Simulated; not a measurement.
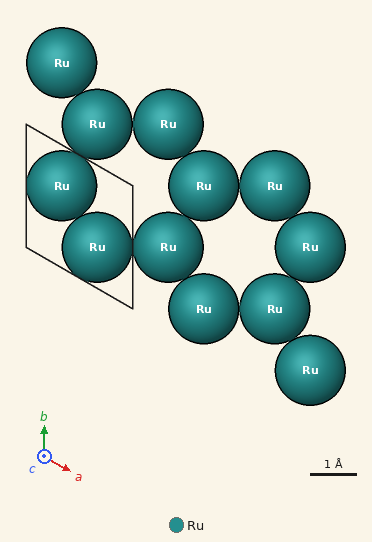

*The input geometry (spheres-only view of the cell of the calculation, repeated 3 × 2 × 1, along the c axis). An atom can appear more than once, as a periodic image.*

# Single-point calculation, with input and output: Ru

The run: single-point calculation of Ru (P6₃/mmc, 2 atoms in the cell). Method and program: DFT, PBE, plane waves, PAW, no spin polarisation.

The structure derives from an entry of the Crystallography Open Database.

**The program's output**
```
Warning: the atoms were moved onto the symmetric positions of the space group found under crystal.symmetry.tolerance 1.0e-5 (fractional; no operation is sought that the atoms, as they stand in a round, miss by more than twice it, and no atom is moved by as much as it), and the run uses the moved positions. Before a round's move an operation carried an atom to 6.45e-6 Å from where it should land, the largest such distance. Atom 0 (counting from 0) moved farthest, by 3.30e-6 Å; the longest move in fractions of the cell, of whichever atom, is 0.16 of the tolerance, in 1 round. To run the atoms as typed, lower crystal.symmetry.tolerance until the operations that they miss are no longer found, or set crystal.symmetry.detect: false (a key that needs symmetry detection or time reversal refuses this as the deck is read). The positions used, in the order of the run's atom list: position: [0.3333333333333333, 0.6666666666666666, 0.25]; position: [0.6666666666666666, 0.3333333333333333, 0.75]; The lattice was moved too: crystal.lattice misses the space group found at crystal.symmetry.tolerance 1.0e-5 in a digit that the deck types, which is why this is a warning: making the lattice exact moves one of its numbers by a whole unit of that number's last typed decimal, or more. The operation that it misses by the most changes a squared length by the fraction 2.56e-6. The run uses the lattice that is a stretch of the typed one, with no rotation, onto the one that keeps every operation to a double's rounding (on a very oblique basis the stretch itself rounds by more); the deck's lattice vector that moved farthest moved by 1.73e-6 Å. To run the lattice as typed, set crystal.symmetry.tolerance under 4.33e-7, the least fraction by which an operation that the lattice misses changes a squared length (the same key also sets how far an atom may lie from its image, so lowering it can lose operations that the atoms keep only within it), or set crystal.symmetry.detect: false, as for the atoms. crystal.lattice made exact, in Å and degrees: [[2.7198856070187523, 1.0669266677367867e-11, -6.279852650297495e-12], [-1.3599428035186159, 2.355490031060563, 5.766339242881072e-12], [9.920271874956714e-12, -4.790782946604803e-12, 4.296598374800025]]. Pasted over the deck's crystal.lattice, beside positions in fractional coordinates, it runs the same cell (given as lengths and angles, that cell in the form's own orientation, a rigid turn of the misfit's size from the one run here, for which a checkpoint.post_process_only pass over this run's state can be refused: where this run relaxes nothing, give such a pass this deck's own crystal.lattice, as typed; behind a relaxation, as crystal.lattice, the state's own cell, identity.cell in its checkpoint.json), and a matrix so pasted ends this notice, except on a very skew basis of the lattice, where the rounding of the pasted numbers themselves can read as a misfit: the cell is then moved again, and that move is told again. The lattice as run is in this notice's lattice.as_run_ang field (Run.prep()["deck_notices"] in Python, the deck_notice line of an events file, deck_notices of dft run --dry-run=json, or deck_notices in record.json in the deck's checkpoint.write directory).
Engine: dft, aarch64-unknown-linux-gnu
Pseudopotentials: kind: paw
Pseudopotential: Ru, paw, valence charge 16, recommended cutoff 420 eV (normal), Ru.paw
Functional definition: PBE
  parameter kappa = 0.804
  parameter beta = 0.06672455060314922
  exchange = pbe_x(kappa = kappa, mu = beta*pi^2/3)
  correlation = pbe_c(beta = beta)
Crystal: 2 atoms, lattice volume = 27.527 Å³
Basis set: ecut = 420 eV, 537 PW (Γ), exchange–correlation on 40×40×60 points (8 copies of the dense FFT grid, shifted against one another)
Bands: 20, of which v1, the nominal top of the filled ones, is band 16 counted from 1 (15 counted from 0)
Symmetry: 24 space group operations
Space group: P63/mmc (ITA 194), of the structure as read, at distance tolerance 3.0e-5 Å
k-points: 95 of 1152
Non-local potential: Ru, projectors of the file, l = 0: 3, l = 1: 2, l = 2: 2, l = 3: 1
PAW form: soft (Blöchl's): semilocal exchange-correlation on the pseudo side does not see the compensation charge
PAW one-centre angular grid: Ru, 590 points (default); XC on 64 Gauss nodes
Initial density: superposition of atomic densities (neutral atoms: chi_scale 0, normalization atom), corrected by the library's trained network
Initial wavefunctions: pseudopotential atomic-orbital guess
Functional: x = pbe(κ = 0.804, μ = 0.2195149727645171), c = pbe(β = 0.06672455060314922)
SCF iter   1: F=—  HF=-11757.392759 eV  |F-HF|=—  |Δ(HF+E_count)|=         —  Δρ=6.42e-3  dr2=2.27e-3  ethr=1.77e-3  ⟨swp⟩=5.0  Hψ=7424  notcnv=0
preconditioner: auto → Kerker (q_TF=auto, 2.798 Å⁻¹)  [metal: Δε(μ)=0.010 eV  Ē_g=5.725 eV  σ=0.150 eV  W_gap=0.04  n_scr=8 (ndim 4)  ℏωp=28.3 eV  f_vac=0.000  D(μ)=1.52/eV (n_scr^D=22)]
SCF iter   2: F=—  HF=-11757.395219 eV  |F-HF|=—  |Δ(HF+E_count)|=   2.46e-3  Δρ=3.76e-3  dr2=8.06e-4  ethr=7.10e-6  ⟨swp⟩=2.0  Hψ=3953  notcnv=0  κ⁻¹=1.0e0(r=1)
SCF iter   3: F=—  HF=-11757.396321 eV  |F-HF|=—  |Δ(HF+E_count)|=   1.10e-3  Δρ=4.03e-4  dr2=1.58e-5  ethr=2.52e-6  ⟨swp⟩=2.1  Hψ=2674  notcnv=0  κ⁻¹=7.2e-3(r=2)
SCF iter   4: F=—  HF=-11757.396327 eV  |F-HF|=—  |Δ(HF+E_count)|=   5.85e-6  Δρ=1.22e-4  dr2=1.41e-6  ethr=4.93e-8  ⟨swp⟩=2.1  Hψ=3363  notcnv=0  κ⁻¹=2.4e-3(r=3)
SCF iter   5: F=—  HF=-11757.396328 eV  |F-HF|=—  |Δ(HF+E_count)|=   8.14e-7  Δρ=5.72e-5  dr2=2.67e-7  ethr=4.41e-9  ⟨swp⟩=2.0  Hψ=2466  notcnv=0  κ⁻¹=1.3e-4(r=4)
SCF iter   6: F=-11757.396328 eV  HF=-11757.396328 eV  |F-HF|=1.16e-10  |Δ(HF+E_count)|=   1.78e-7  Δρ=1.13e-5  dr2=1.45e-8  ethr=3.13e-10  ⟨swp⟩=4.4  Hψ=7029  notcnv=0
SCF 1 converged in 6 iterations: F = -11757.396328 eV  dr2 = 1.45e-8
  greatest PAW one-centre occupation: 0.998 electrons in one spin orbital (limit 2), on the Ru atom at site 1 (counted from 0), in its partial waves of l = 0
```

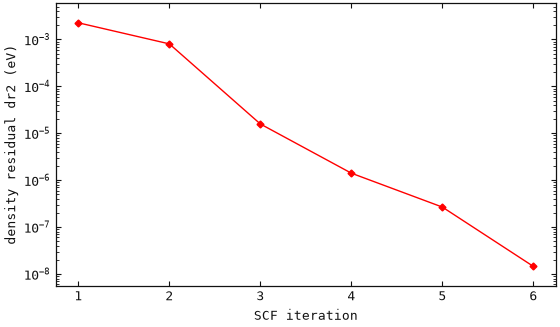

*Convergence of the self-consistent field: density residual dr2 against the SCF iteration.*

The residual falls at every step.

```
SCF converged after 6 iterations
Stability not checked: this state was not tested for a lower state beside it, because the mixer in use, unlike msr1, does not test its closes by its own steps (another_mixer; see scf.mixing.algorithm and scf.lower_state_search)
Free energy (F): -11757.396328 eV
Harris-Foulkes:  -11757.396328 eV  (|F-HF|=1.16e-10)
Internal energy: -11757.379216 eV  (E = F + TS)
E sigma→0 (E₀):  -11757.387772 eV
Entropy (-TS):   -0.017111 eV (-8.556 meV/atom)
Fermi energy:    23.159271 eV
--- Per-component energies (eV) ---
  E_band       = -117.371882
  E_kinetic    = 1027.670884
  E_local      = -2543.872360  (includes V_loc(G=0)·N_el)
  E_nonlocal   = 685.784375
  E_hartree    = 817.226564
  E_xc         = -381.014520
  E_vxc        = -478.347225  (∫ρ·V_xc dr)
  E_paw        = -6921.285845  (= ΣΔE_a)
  E_vpaw       = -443.060186  (= ΣTr[D̂ρ^β])
  E_aug_tail   = -0.000378  (compensation charges beyond the density's cutoff)
  E_ewald      = -4441.887937
  E_smearing   = -0.017111  (= −TS)
  E_closure    = -0.000000  (closes the sum)
  Σ components = -11757.396328   (vs F -11757.396328, Δ=0.00e0)
--- Forces (eV/Å), atoms counted from 1 ---
  atom   1  Ru     0.00000000    -0.00000000     0.00000000
  atom   2  Ru    -0.00000000     0.00000000    -0.00000000
  max |Σ_I F_I| component: 9.25e-18 eV/Å
--- Stress (GPa, compression-positive) ---
       -0.008744      -0.000000       0.000000
       -0.000000      -0.008744      -0.000000
        0.000000      -0.000000       0.011192
  P = ⅓ Tr σ = -0.0021 GPa (-0.021 kbar)
--- Band table (eV; the first three rows and the last of 95) ---
  k-point 0: bands = ["-49.9770", "-49.7819", "-20.4401", "-19.5509", "-19.5509", "-19.3860", "-19.3860", "-19.3395", "15.2276", "17.0339", "20.5834", "20.5834", "20.7761", "21.2537", "21.2537", "21.7567", "21.7567", "24.2922", "24.2922", "24.4294"]
  k-point 1: bands = ["-49.9697", "-49.7894", "-20.4000", "-19.5447", "-19.5447", "-19.3924", "-19.3924", "-19.3834", "15.4003", "17.0902", "20.4839", "20.4839", "20.6909", "21.1527", "21.1527", "21.9912", "21.9912", "23.8575", "24.3005", "24.3005"]
  k-point 2: bands = ["-49.9488", "-49.8108", "-20.2851", "-19.5269", "-19.5269", "-19.5075", "-19.4104", "-19.4104", "15.8866", "17.2281", "20.3471", "20.3471", "20.4811", "20.9079", "20.9079", "22.5117", "22.5117", "22.5938", "24.2608", "24.2608"]
  k-point 94: bands = ["-49.7679", "-49.7679", "-20.2110", "-20.2110", "-19.9589", "-19.9589", "-19.5304", "-19.5304", "18.5253", "18.5253", "19.0959", "19.0959", "20.4594", "20.4594", "21.9719", "21.9719", "24.3318", "24.3318", "31.4462", "31.4462"]
```

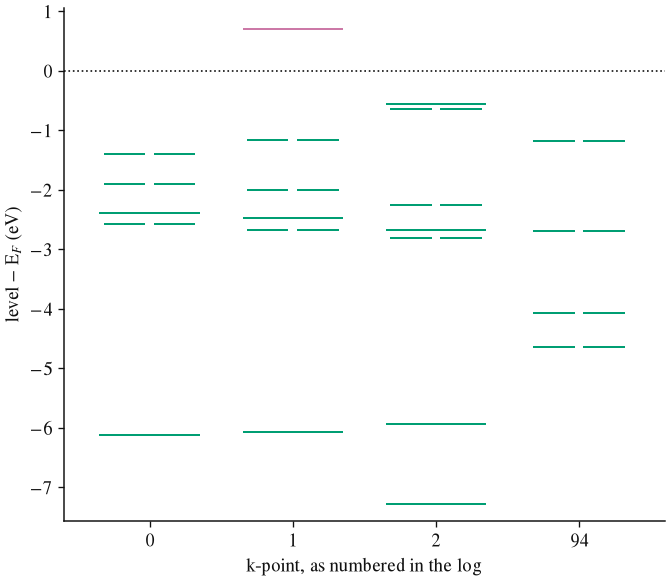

*Kohn–Sham levels near the Fermi level (dotted) at the few k-points that the log prints; levels within 0.02 eV of each other stand side by side.*

The system is metallic on the full mesh.

This output came from the following input.

**Input**
```yaml
crystal:
  lattice:
    - [2.7198841341, -8.865e-07, 2.049e-07]
    - [-1.3599428348, 2.3554917499, 8.11e-08]
    - [3.237e-07, 3.348e-07, 4.2965983748]
  atoms:
    - { symbol: Ru, position: [0.3333346484, 0.6666676783, 0.2500001465] }
    - { symbol: Ru, position: [0.6666653516, 0.3333323217, 0.7499998535] }
basis:
  ecutwfc: 420
kpoints:
  mp_grid: { grid: [12, 12, 8] }
hamiltonian:
  xc: pbe
scf:
  occupations: { method: gaussian, width: 0.15 }
  mixing: { algorithm: broyden, beta: 0.5, ndim: 4 }
output:
  forces: true
  eigenvalues: true
  stress: true
```

Command:
```bash
dft run input.yaml --threads 2 --pin off --max-ram 5120MiB --backend cpu --events-out ev --progress --plain --runs-dir out
```

**Results in brief**

| quantity | value |
| --- | --- |
| outcome | converged |
| space group (tolerance 0.01 Å) | P6₃/mmc (194) |
| electrons treated | 32 |
| free energy | −11757.3963 eV |
| Fermi energy | 23.159 eV |
| gap on the k-point mesh | none (metallic) |
| pressure | 0.00 GPa |
| largest force (length of the vector) | under 0.001 eV/Å |
| hardware | 2 threads of Arm Neoverse V1, 24 GiB of memory available, shared host |
| wall time | 1.3 s (CPU time 2.5 s) |
| peak memory | 0.31 GiB |

**Notes**

Settings chosen away from the usual ones: scf.mixing.algorithm set to broyden; scf.mixing.beta set to 0.5; scf.mixing.ndim set to 4. The program warns: the structure was made exactly symmetric.
